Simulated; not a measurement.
# Fe3C: parallel and opposed starts, part 2 of 2

Wanted: the moments of Fe3C and the energy of each order that was tried.

Plane-wave spin-polarised DFT; first run at PBEsol; each input names its own settings.

So far, largest site moment (μB): step 2 (start 1: ferro ++++++) 1.83; step 3 (run 2 (antiferro +−++−−)) 1.71; step 4 (order 3, typed as antiferro +−−++−) 1.39.

In doubt: couplings from runs with rigid moments are approximate, which bears on exchange couplings and what follows from them.

**5. Run 4 (antiferro q=(0,1/2,1/2) +−+−+−+−−++−)**

Level of this step: PBEsol; plane-wave spin-polarised DFT, collinear, default PAW files, self-consistent single point.

Wavevectors q are in fractions of the reciprocal vectors of the first cell as typed.

This order needs a doubled cell of 16 atoms.

input.yaml

```yaml
crystal:
  lattice:
    - [4.6619346717, 0.0, 0.0]
    - [-4.6619346718, 8.074707713, 0.0]
    - [-2.3309673359, 4.0373538565, 4.31826627]
  atoms:
    - { symbol: Fe, position: [0.0, 0.091912625, 0.5], spin: 2.8 }
    - { symbol: Fe, position: [0.0, 0.591912625, 0.5], spin: -2.8 }
    - { symbol: Fe, position: [0.0, 0.158087375, 0.0], spin: 2.8 }
    - { symbol: Fe, position: [0.0, 0.658087375, 0.0], spin: -2.8 }
    - { symbol: Fe, position: [0.68382525, 0.341912625, 0.0], spin: 2.8 }
    - { symbol: Fe, position: [0.68382525, 0.841912625, 0.0], spin: -2.8 }
    - { symbol: Fe, position: [0.68382525, 0.75, 0.5], spin: 2.8 }
    - { symbol: Fe, position: [0.68382525, 0.25, 0.5], spin: -2.8 }
    - { symbol: Fe, position: [0.31617475, 0.908087375, 0.5], spin: -2.8 }
    - { symbol: Fe, position: [0.31617475, 0.408087375, 0.5], spin: 2.8 }
    - { symbol: Fe, position: [0.31617475, 0.0, 0.0], spin: 2.8 }
    - { symbol: Fe, position: [0.31617475, 0.5, 0.0], spin: -2.8 }
    - { symbol: C, position: [0.66666667, 0.791666665, 0.75] }
    - { symbol: C, position: [0.66666667, 0.291666665, 0.75] }
    - { symbol: C, position: [0.33333333, 0.208333335, 0.25] }
    - { symbol: C, position: [0.33333333, 0.708333335, 0.25] }
magnetization:
  spin_polarized: true
kpoints:
  mp_grid: { grid: [11, 8, 10] }
hamiltonian:
  xc: pbesol
scf:
  occupations: { method: fermi_dirac, width: 0.15 }
  lower_state_search: "off"
checkpoint:
  write: ground.run
  compress: false
  write_wavefunctions: false
  write_every: 100000
```

Started as:

```bash
$ dft run input.yaml --threads 4 --pin off --max-ram 8192MiB --backend cpu --events-out ev --progress --plain --runs-dir out
```

Numbers of over 12 decimals in the logs are rounded to 6 here.

Log:

```text
band count auto-derived: 147 (N_el = 208.0; filled up to band 104; 145 by the electrons, moments and atoms)
Engine: dft, aarch64-unknown-linux-gnu
Pseudopotentials: kind: paw
Pseudopotential: Fe, paw, valence charge 16, recommended cutoff 420 eV (normal), Fe.paw
Pseudopotential: C, paw, valence charge 4, recommended cutoff 420 eV (normal), C.paw
Functional definition: PBEsol
  exchange = pbesol_x
  correlation = pbesol_c
Crystal: 16 atoms, lattice volume = 162.556 Å³
Basis set: ecut = 420 eV, 3209 PW (Γ)
[...]
SCF iter   6: F=—  HF=-54371.669875 eV  |F-HF|=—  |Δ(HF+E_count)|=   1.00e-1  Δρ=2.00e-2 (↑2.00e-2 ↓2.00e-2)  dr2=1.08e-1  dr2_m=5.75e-1  M=0.000 μB ∫|m|=24.371 μB  β_m=0.30  ethr=1.65e-4  ⟨swp⟩=2.1  Hψ=117044  notcnv=0  defer=36
SCF iter   7: F=—  HF=-54371.722988 eV  |F-HF|=—  |Δ(HF+E_count)|=   5.31e-2  Δρ=1.62e-2 (↑1.62e-2 ↓1.62e-2)  dr2=1.75e-2  dr2_m=3.89e-1  M=0.000 μB ∫|m|=24.129 μB  β_m=0.30  ethr=5.21e-5  ⟨swp⟩=3.3  Hψ=119061  notcnv=0  defer=59
Error: SIGTERM received: cancelled by the caller after 7 completed SCF iterations
```

Elapsed: 5 min, on 4 threads of Arm Neoverse V2, shared host; peak memory 7.3 GiB.

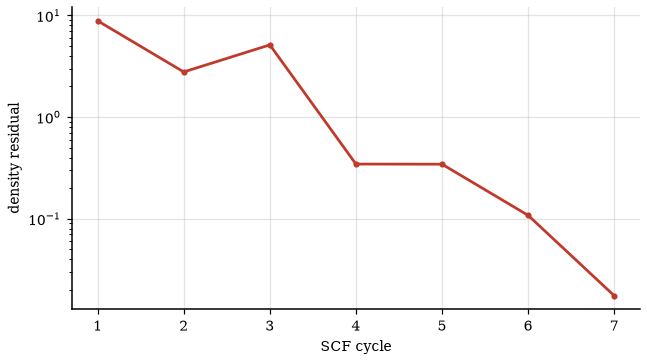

Residual by cycle in this run.

The run was cut off at its time limit.

After 7 cycles the residual stands at 0.018.

The program's message: “Error: SIGTERM received: cancelled by the caller after 7 completed SCF iterations”

**6. Order 5, typed as antiferro q=(0,1/2,0) +−+−+−+−+−−+**

The cell is doubled to 16 atoms to hold this order.

input.yaml

```yaml
crystal:
  lattice:
    - [4.6619346717, 0.0, 0.0]
    - [-4.6619346718, 8.074707713, 0.0]
    - [0.0, 0.0, 4.31826627]
  atoms:
    - { symbol: Fe, position: [0.0, 0.341912625, 0.5], spin: 2.8 }
    - { symbol: Fe, position: [0.0, 0.841912625, 0.5], spin: -2.8 }
    - { symbol: Fe, position: [0.0, 0.158087375, 0.0], spin: 2.8 }
    - { symbol: Fe, position: [0.0, 0.658087375, 0.0], spin: -2.8 }
    - { symbol: Fe, position: [0.68382525, 0.341912625, 0.0], spin: 2.8 }
    - { symbol: Fe, position: [0.68382525, 0.841912625, 0.0], spin: -2.8 }
    - { symbol: Fe, position: [0.68382525, 0.0, 0.5], spin: 2.8 }
    - { symbol: Fe, position: [0.68382525, 0.5, 0.5], spin: -2.8 }
    - { symbol: Fe, position: [0.31617475, 0.158087375, 0.5], spin: 2.8 }
    - { symbol: Fe, position: [0.31617475, 0.658087375, 0.5], spin: -2.8 }
    - { symbol: Fe, position: [0.31617475, 0.0, 0.0], spin: -2.8 }
    - { symbol: Fe, position: [0.31617475, 0.5, 0.0], spin: 2.8 }
    - { symbol: C, position: [0.66666667, 0.166666665, 0.75] }
    - { symbol: C, position: [0.66666667, 0.666666665, 0.75] }
    - { symbol: C, position: [0.33333333, 0.333333335, 0.25] }
    - { symbol: C, position: [0.33333333, 0.833333335, 0.25] }
magnetization:
  spin_polarized: true
kpoints:
  mp_grid: { grid: [12, 6, 10] }
hamiltonian:
  xc: pbesol
scf:
  occupations: { method: fermi_dirac, width: 0.15 }
  lower_state_search: "off"
checkpoint:
  write: ground.run
  compress: false
  write_wavefunctions: false
  write_every: 100000
```

Log:

```text
band count auto-derived: 147 (N_el = 208.0; filled up to band 104; 145 by the electrons, moments and atoms)
Engine: dft, aarch64-unknown-linux-gnu
Pseudopotentials: kind: paw
Pseudopotential: Fe, paw, valence charge 16, recommended cutoff 420 eV (normal), Fe.paw
Pseudopotential: C, paw, valence charge 4, recommended cutoff 420 eV (normal), C.paw
Functional definition: PBEsol
  exchange = pbesol_x
  correlation = pbesol_c
Crystal: 16 atoms, lattice volume = 162.556 Å³
Basis set: ecut = 420 eV, 3175 PW (Γ)
[...]
SCF iter  23: F=—  HF=-54372.090967 eV  |F-HF|=—  |Δ(HF+E_count)|=   1.82e-7  Δρ=1.60e-5 (↑1.60e-5 ↓1.60e-5)  dr2=1.47e-6  dr2_m=7.32e-8  M=0.000 μB ∫|m|=21.892 μB  β_m=0.81  ethr=2.69e-9  ⟨swp⟩=1.0  Hψ=30204  notcnv=0  defer=3292
SCF iter  24: F=—  HF=-54372.090967 eV  |F-HF|=—  |Δ(HF+E_count)|=   8.59e-9  Δρ=1.36e-5 (↑1.36e-5 ↓1.36e-5)  dr2=1.18e-6  dr2_m=2.43e-8  M=0.000 μB ∫|m|=21.892 μB  β_m=0.56  ethr=7.08e-10  ⟨swp⟩=1.0  Hψ=30204  notcnv=0  defer=3292
Error: SIGTERM received: cancelled by the caller after 24 completed SCF iterations
```

Wall time 4.9 min (4 threads); peak memory 5.3 GiB.

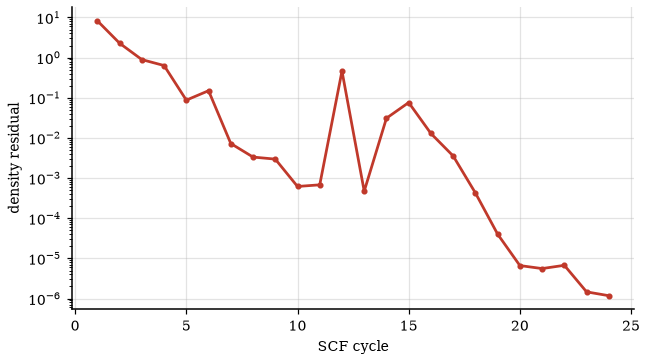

Residual by cycle in this run.

The run was cut off at its time limit.

After 24 cycles the residual stands at 1.2e-6.

The program's message: “Error: SIGTERM received: cancelled by the caller after 24 completed SCF iterations”

**7. The states side by side**

Lowest of the starts tried; no proof of the ground state. Ranking, by row:

```csv
typed order,final state,order kept,energy over the lowest (meV an atom),energy (meV a magnetic atom),largest moment (μB),net moment (μB a cell),atoms
ferro ++++++,ferromagnetic,yes,0,0,1.832,11.44,8
antiferro +-++--,antiferromagnetic,yes,90.88,121.2,1.712,0,8
antiferro +--++-,antiferromagnetic,yes,128.5,171.3,1.386,0.001,8
```

**8. Against a Heisenberg model**

Couplings from a run on the lowest state (rigid moments), the nearest shells, then any above a tenth of the largest J:

```csv
pair,distance (Å),mean J (meV),range within the shell (meV)
Fe–Fe,2.55,11.2,0
Fe–Fe,2.61,10.9,19
Fe–Fe,2.76,6.67,1.8
Fe–Fe,3.65,0.992,0
Fe–Fe,3.85,2.48,4.3
Fe–Fe,4.32,0.778,0
Fe–Fe,4.62,0.465,0
Fe–Fe,4.66,1.11,2.5
Fe–Fe,5.32,-2.59,0
```

With E = −Σ J e·e over ordered pairs, summed pair by pair out to 5.95 Å, the orders cost (meV a magnetic atom):

```csv
typed order,self-consistent,from the couplings
ferro ++++++,0.0,0.0
antiferro +-++--,121.2,124.4
antiferro +--++-,171.3,177.4
```

**9. Summary of results**

| Property | Result |
| --- | --- |
| lowest state found | ferromagnetic (typed ferro ++++++) |
| largest site moment in that state | 1.83 μB |
| net moment a cell in that state | 11.4 μB |
| next state | antiferromagnetic, 121 meV a magnetic atom higher |

What this shows: Of the runs that finished, the ferromagnetic state from the start «ferro ++++++» lies lowest, with moments up to 1.83 μB, 121 meV a magnetic atom below the next, an antiferromagnetic state. The couplings rank the orders as the self-consistent runs do; the largest miss is 6.11 meV, on an order at 171 meV. Not in the ranking, since the run did not finish: «antiferro q=(0,1/2,1/2) +−+−+−+−−++−» and «antiferro q=(0,1/2,0) +−+−+−+−+−−+». These are free energies at a smearing of 0.15 eV; extrapolated to zero width the step to the next state is 145 meV a magnetic atom.

What this leaves open: Only free energies at a smearing of 0.15 eV are compared; with states at the Fermi level the differences shift at zero width. Only 3 distinct end states were reached, which is no proof of the ground state: further patterns and wavevectors are not in the ranking. The cell is a computed entry of a database, at its computed volume; whether it is the phase that this substance takes at low temperature was not checked, so the results belong to this structure alone. The program's own search for lower states was off in the run that this rests on.

[Logs and program files are shortened in this print: banners, set-up blocks, solver, clock and traceback lines can be left out without a mark of their own.]

[Logs are printed without paths, hosts, clocks, repeated set-up lines and the standing remarks that a program may print on its own settings, such as how far it seeks lower states.]

[Hosts, paths, dates, database ids (printed as entryN), source tags and the programs' standing remarks are cut or masked in the printed files.]

[Where a cell is said to come from a database of computed structures, the database is the Materials Project.]
